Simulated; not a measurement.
# ClH4NSSi: one molecule under many settings

Aim: run ClH4NSSi under a spread of inputs, and see what each costs and gives.

The runs use an electronic-structure code, Gaussian basis; the settings change from run to run.

## Step 1: The geometry

The structure was relaxed beforehand with PBE0-D4 in a triple-zeta def2 set.

SMILES `N[SiH](S)Cl`, 8 atoms, charge 0, spin multiplicity 1.

Atoms are counted from 1 here; the program's logs count them from 0.

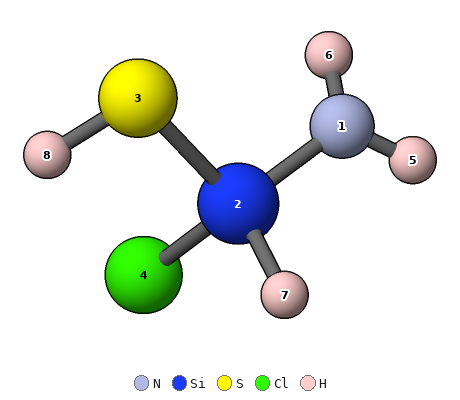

The geometry (nitrogen light blue, silicon blue, sulfur yellow, chlorine green, hydrogen pink); atoms are numbered from 1 in the order of the file.

As a file:

```xyz
8

N    -0.3907    1.3468    0.1362
Si    0.3611   -0.1282   -0.2213
S     0.0794   -1.3407    1.4989
Cl   -0.3830   -1.1618   -1.8525
H    -0.1386    2.1863   -0.3596
H    -1.3340    1.3805    0.4877
H     1.7693    0.1561   -0.5622
H     0.1284   -2.4962    0.8170
```

## Step 2: rPW86-PBE/cc-pVTZ

This run has atoms shaken by 0.08 Å, high accuracy.

in.yaml

```yaml
crystal:
  periodic: [false, false, false]
  atoms:
    - {symbol: N, position_ang: [-0.394243, 1.428214, 0.232593]}
    - {symbol: Si, position_ang: [0.423577, -0.187726, -0.157402]}
    - {symbol: S, position_ang: [0.102319, -1.343141, 1.393455]}
    - {symbol: Cl, position_ang: [-0.415935, -1.292084, -1.883970]}
    - {symbol: H, position_ang: [-0.205871, 2.073583, -0.213521]}
    - {symbol: H, position_ang: [-1.400700, 1.304680, 0.430870]}
    - {symbol: H, position_ang: [1.663037, 0.152435, -0.546773]}
    - {symbol: H, position_ang: [0.053929, -2.513679, 0.897783]}
basis:
  gaussian: {orbitals: cc-pVTZ}
hamiltonian: {xc: {name: rPW86-PBE}}
accuracy: high
```

Started as:

```bash
$ dft run in.yaml --threads 2 --pin off --events-out ev --progress --plain --max-ram 4352MiB
```

What it wrote:

```text
Functional definition: rPW86-PBE
  name "rPW86-PBE"
  cite "Murray, Lee & Langreth, J. Chem. Theory Comput. 5, 2754 (2009) doi:10.1021/ct900365q"
  cite "Perdew, Burke & Ernzerhof, Phys. Rev. Lett. 77, 3865 (1996) doi:10.1103/PhysRevLett.77.3865"
  parent pbe
  exchange = rpw86_x
  correlation = pbe_c
3227 factors; integrals over basis functions are off by at most 3.8e-9 eV
mean field evaluation 1: about -32812.6477 eV, gradient 8.1e1 eV
mean field evaluation 2: about -32754.1539 eV, gradient 1.4e2 eV
mean field evaluation 4: about -32824.2769 eV, gradient 1.4e1 eV
mean field evaluation 8: about -32824.7435 eV, gradient 4.2e-1 eV
mean field evaluation 16: about -32824.7379 eV, gradient 5.8e-4 eV
mean field -32824.73793824 eV, -1206.2868698239 hartree, gradient 1.6e-8 eV, S^2 0.000000; 0 other end points of the search recorded, 0 dependent functions left out
reference -32824.73795074 eV, -1206.2868702831 hartree; 29, 29 occupied and 159, 159 virtual orbitals, 3227 factors
Total energy: -32824.73795074 eV, -1206.2868702831 hartree
```

Wall time 21 s (2 threads of Arm Neoverse V2, shared host); peak memory 0.93 GiB.

## Step 3: LC-wPBE/aug-cc-pVDZ

Set apart from the defaults: unrestricted orbitals, the search for lower states set to full.

in.yaml

```yaml
crystal:
  periodic: [false, false, false]
  atoms:
    - {symbol: N, position_ang: [-0.390697, 1.346840, 0.136246]}
    - {symbol: Si, position_ang: [0.361134, -0.128210, -0.221276]}
    - {symbol: S, position_ang: [0.079436, -1.340654, 1.498915]}
    - {symbol: Cl, position_ang: [-0.382953, -1.161788, -1.852455]}
    - {symbol: H, position_ang: [-0.138632, 2.186312, -0.359607]}
    - {symbol: H, position_ang: [-1.333984, 1.380522, 0.487700]}
    - {symbol: H, position_ang: [1.769348, 0.156120, -0.562220]}
    - {symbol: H, position_ang: [0.128447, -2.496241, 0.816998]}
basis:
  gaussian: {orbitals: aug-cc-pVDZ}
magnetization: {spin_polarized: true, initial_magnetization: 0}
hamiltonian: {xc: {name: LC-wPBE}}
scf: {lower_state_search: full}
output: {forces: true}
```

Launched as before.

What it wrote:

```text
Functional definition: LC-wPBE
  name "LC-wPBE"
  cite "Vydrov & Scuseria, J. Chem. Phys. 125, 234109 (2006) doi:10.1063/1.2409292"
  cite "Heyd & Scuseria, J. Chem. Phys. 120, 7274 (2004) doi:10.1063/1.1668634"
  cite "Ernzerhof & Perdew, J. Chem. Phys. 109, 3313 (1998) doi:10.1063/1.476928"
  cite "Perdew, Burke & Ernzerhof, Phys. Rev. Lett. 77, 3865 (1996) doi:10.1103/PhysRevLett.77.3865"
  parent pbe
  parameter omega = 0.4/bohr
  exchange = pbe_x_sr(omega) + exact_x_lr(omega)
  correlation = pbe_c
1486 factors; their error is unknown
644 factors; integrals over basis functions are off by at most 2.7e-5 eV
mean field evaluation 1: about -32779.7213 eV, gradient 3.4e1 eV
mean field evaluation 2: about -32780.4809 eV, gradient 3.1e1 eV
mean field evaluation 4: about -32784.4697 eV, gradient 7.9e-1 eV
mean field evaluation 8: about -32784.4256 eV, gradient 1.0e-1 eV
mean field evaluation 16: about -32779.6704 eV, gradient 3.4e1 eV
mean field -32784.42569758 eV, -1204.8054223043 hartree, gradient 8.9e-5 eV, S^2 0.000000; 0 other end points of the search recorded, 0 dependent functions left out
the calculation of the forces begins
reference -32784.42569760 eV, -1204.8054223048 hartree; 29, 29 occupied and 111, 111 virtual orbitals, 1486 factors
Total energy: -32784.42569760 eV, -1204.8054223048 hartree
Atom 0 at    -0.390697     1.346840     0.136246 Å, force    -0.271767     0.530661     0.122799 eV/Å
Atom 1 at     0.361134    -0.128210    -0.221276 Å, force     0.406829    -0.288810     0.077904 eV/Å
Atom 2 at     0.079436    -1.340654     1.498915 Å, force    -0.028304     0.000834     0.154366 eV/Å
Atom 3 at    -0.382953    -1.161788    -1.852455 Å, force    -0.147172    -0.190269    -0.272032 eV/Å
Atom 4 at    -0.138632     2.186312    -0.359607 Å, force     0.043704     0.116980    -0.071660 eV/Å
Atom 5 at    -1.333984     1.380522     0.487700 Å, force    -0.138044    -0.000472     0.070389 eV/Å
Atom 6 at     1.769348     0.156120    -0.562220 Å, force     0.134716    -0.004486    -0.035176 eV/Å
Atom 7 at     0.128447    -2.496241     0.816998 Å, force     0.000038    -0.164438    -0.046591 eV/Å
Dipole moment:    -0.045570     0.308381    -0.011725 e Å
```

It took 6.5 s on 2 threads of Arm Neoverse V2, shared host.

Largest force 0.609 eV/Å, dipole 1.50 D, ⟨S²⟩ 0.000.

## Step 4: wPBEh/cc-pVDZ

Set apart from the defaults: multiplicity 3.

Edit in.yaml of step 3 so:

```diff
@@ -12,6 +12,4 @@
 basis:
-  gaussian: {orbitals: aug-cc-pVDZ}
-magnetization: {spin_polarized: true, initial_magnetization: 0}
-hamiltonian: {xc: {name: LC-wPBE}}
-scf: {lower_state_search: full}
-output: {forces: true}
+  gaussian: {orbitals: cc-pVDZ}
+magnetization: {spin_polarized: true, initial_magnetization: 2}
+hamiltonian: {xc: {name: wPBEh}}
```

Same command.

What it wrote:

```text
Functional definition: wPBEh
  name "wPBEh"
  cite "Heyd, Scuseria & Ernzerhof, J. Chem. Phys. 118, 8207 (2003) doi:10.1063/1.1564060"
  cite "Krukau, Vydrov, Izmaylov & Scuseria, J. Chem. Phys. 125, 224106 (2006) doi:10.1063/1.2404663"
  cite "Heyd & Scuseria, J. Chem. Phys. 120, 7274 (2004) doi:10.1063/1.1668634"
  cite "Ernzerhof & Perdew, J. Chem. Phys. 109, 3313 (1998) doi:10.1063/1.476928"
  cite "Perdew, Burke & Ernzerhof, Phys. Rev. Lett. 77, 3865 (1996) doi:10.1103/PhysRevLett.77.3865"
  parent pbe
  parameter a = 0.25
  parameter omega = 0.11/bohr
  exchange = wpbe_x - a*pbe_x_sr(omega) + a*exact_x_sr(omega)
  correlation = pbe_c
881 factors; integrals over basis functions are off by at most 1.3e-3 eV
84 factors; integrals over basis functions are off by at most 3.9e-7 eV
mean field evaluation 1: about -32770.5481 eV, gradient 3.7e1 eV
mean field evaluation 2: about -32746.9577 eV, gradient 7.0e1 eV
mean field evaluation 4: about -32776.2615 eV, gradient 4.4e0 eV
mean field evaluation 8: about -32776.6004 eV, gradient 1.0e0 eV
mean field evaluation 16: about -32776.6081 eV, gradient 5.1e-3 eV
mean field evaluation 32: about -32775.8313 eV, gradient 4.1e0 eV
mean field -32776.60811335 eV, -1204.5181313828 hartree, gradient 6.6e-5 eV, S^2 2.005730; 6 other end points of the search recorded, 0 dependent functions left out
reference -32776.60814806 eV, -1204.5181326584 hartree; 30, 28 occupied and 58, 60 virtual orbitals, 881 factors
Total energy: -32776.60814806 eV, -1204.5181326584 hartree
```

It took 6.5 s on 2 threads of Arm Neoverse V2, shared host.

⟨S²⟩ 2.006.

## Step 5: HSE06/cc-pVTZ

This run has coordinates scaled by 1.05, D4 dispersion, high accuracy.

in.yaml

```yaml
crystal:
  periodic: [false, false, false]
  atoms:
    - {symbol: N, position_ang: [-0.410232, 1.414182, 0.143058]}
    - {symbol: Si, position_ang: [0.379191, -0.134621, -0.232339]}
    - {symbol: S, position_ang: [0.083408, -1.407687, 1.573861]}
    - {symbol: Cl, position_ang: [-0.402100, -1.219878, -1.945078]}
    - {symbol: H, position_ang: [-0.145563, 2.295628, -0.377587]}
    - {symbol: H, position_ang: [-1.400684, 1.449548, 0.512085]}
    - {symbol: H, position_ang: [1.857816, 0.163926, -0.590331]}
    - {symbol: H, position_ang: [0.134869, -2.621054, 0.857848]}
basis:
  gaussian: {orbitals: cc-pVTZ}
hamiltonian: {xc: {name: HSE06}, dispersion: d4}
accuracy: high
output: {forces: true}
```

Launched as before.

What it wrote:

```text
Functional definition: HSE06
  name "HSE06"
  cite "Heyd, Scuseria & Ernzerhof, J. Chem. Phys. 118, 8207 (2003) doi:10.1063/1.1564060"
  cite "Krukau, Vydrov, Izmaylov & Scuseria, J. Chem. Phys. 125, 224106 (2006) doi:10.1063/1.2404663"
  cite "Heyd & Scuseria, J. Chem. Phys. 120, 7274 (2004) doi:10.1063/1.1668634"
  cite "Ernzerhof & Perdew, J. Chem. Phys. 109, 3313 (1998) doi:10.1063/1.476928"
  cite "Perdew, Burke & Ernzerhof, Phys. Rev. Lett. 77, 3865 (1996) doi:10.1103/PhysRevLett.77.3865"
  parent pbe
  parameter a = 0.25
  parameter omega = 0.11/bohr
  # The whole range is PBE's own exchange, as in plane waves. The composition of these papers is wPBEh.
  exchange = pbe_x - a*pbe_x_sr(omega) + a*exact_x_sr(omega)
  correlation = pbe_c
3251 factors; integrals over basis functions are off by at most 3.5e-9 eV
110 factors; integrals over basis functions are off by at most 1.0e-9 eV
mean field evaluation 1: about -32776.1126 eV, gradient 5.6e1 eV
mean field evaluation 2: about -32762.2903 eV, gradient 9.0e1 eV
mean field evaluation 4: about -32781.8937 eV, gradient 4.1e0 eV
mean field evaluation 8: about -32782.0592 eV, gradient 2.7e-1 eV
mean field evaluation 16: about -32782.0594 eV, gradient 8.8e-5 eV
mean field -32782.05938005 eV, -1204.7184617388 hartree, gradient 2.5e-8 eV, S^2 0.000000; 0 other end points of the search recorded, 0 dependent functions left out
the calculation of the forces begins
reference -32782.05938369 eV, -1204.7184618728 hartree; 29, 29 occupied and 159, 159 virtual orbitals, 3251 factors
Total energy: -32782.22942359 eV, -1204.7247107239 hartree
Atom 0 at    -0.410232     1.414182     0.143058 Å, force    -0.341571    -0.070345    -0.475545 eV/Å
Atom 1 at     0.379191    -0.134621    -0.232339 Å, force    -0.506656     0.649869     0.150891 eV/Å
Atom 2 at     0.083408    -1.407687     1.573861 Å, force     0.204888    -0.435441    -1.807794 eV/Å
Atom 3 at    -0.402100    -1.219878    -1.945078 Å, force     0.476194     0.663062     1.099294 eV/Å
Atom 4 at    -0.145563     2.295628    -0.377587 Å, force    -0.534447    -1.733722     0.892323 eV/Å
Atom 5 at    -1.400684     1.449548     0.512085 Å, force     1.860606    -0.122721    -0.796015 eV/Å
Atom 6 at     1.857816     0.163926    -0.590331 Å, force    -1.107182    -0.230866     0.265761 eV/Å
Atom 7 at     0.134869    -2.621054     0.857848 Å, force    -0.051832     1.280165     0.671085 eV/Å
Dipole moment:    -0.027981     0.342105     0.039666 e Å
```

Wall time 20 s (2 threads of Arm Neoverse V2, shared host); peak memory 1 GiB.

Largest force 2.027 eV/Å, dipole 1.66 D.

## Step 6: r2SCANh/aug-cc-pVTZ

Set apart from the defaults: D3(BJ) with three-body dispersion.

in.yaml

```yaml
crystal:
  periodic: [false, false, false]
  atoms:
    - {symbol: N, position_ang: [-0.390697, 1.346840, 0.136246]}
    - {symbol: Si, position_ang: [0.361134, -0.128210, -0.221276]}
    - {symbol: S, position_ang: [0.079436, -1.340654, 1.498915]}
    - {symbol: Cl, position_ang: [-0.382953, -1.161788, -1.852455]}
    - {symbol: H, position_ang: [-0.138632, 2.186312, -0.359607]}
    - {symbol: H, position_ang: [-1.333984, 1.380522, 0.487700]}
    - {symbol: H, position_ang: [1.769348, 0.156120, -0.562220]}
    - {symbol: H, position_ang: [0.128447, -2.496241, 0.816998]}
basis:
  gaussian: {orbitals: aug-cc-pVTZ}
hamiltonian: {xc: {name: r2SCANh}, dispersion: d3bjatm}
```

The command is unchanged.

What it wrote:

```text
Functional definition: r2SCANh
  name "r2SCANh"
  cite "Bursch, Neugebauer, Ehlert & Grimme, J. Chem. Phys. 156, 134105 (2022) doi:10.1063/5.0086040"
  cite "Furness, Kaplan, Ning, Perdew & Sun, J. Phys. Chem. Lett. 11, 8208 (2020) doi:10.1021/acs.jpclett.0c02405"
  cite "Furness, Kaplan, Ning, Perdew & Sun, J. Phys. Chem. Lett. 11, 9248 (2020) doi:10.1021/acs.jpclett.0c03077"
  parent r2scan
  parameter a = 0.1
  parameter k0 = 0.174
  parameter k1 = 0.065
  parameter a1 = 4.9479
  exchange = (1 - a)*r2scan_x(k0 = k0, k1 = k1, a1 = a1) + a*exact_x
  correlation = r2scan_c
1476 factors; their error is unknown
mean field evaluation 1: about -32785.2787 eV, gradient 6.4e1 eV
mean field evaluation 2: about -32770.0844 eV, gradient 9.6e1 eV
mean field evaluation 4: about -32792.8809 eV, gradient 4.5e0 eV
mean field evaluation 8: about -32792.9359 eV, gradient 2.4e-1 eV
mean field evaluation 16: about -32792.9359 eV, gradient 2.5e-5 eV
mean field -32792.93594063 eV, -1205.1181679678 hartree, gradient 2.5e-5 eV, S^2 0.000000; 0 other end points of the search recorded, 0 dependent functions left out
reference -32792.93596159 eV, -1205.1181687380 hartree; 29, 29 occupied and 259, 259 virtual orbitals, 1476 factors
Total energy: -32793.00151039 eV, -1205.1205776122 hartree
```

Wall time 13 s (2 threads of Arm Neoverse V2, shared host); peak memory 0.72 GiB.

(Part 1 of 2 ends here.)
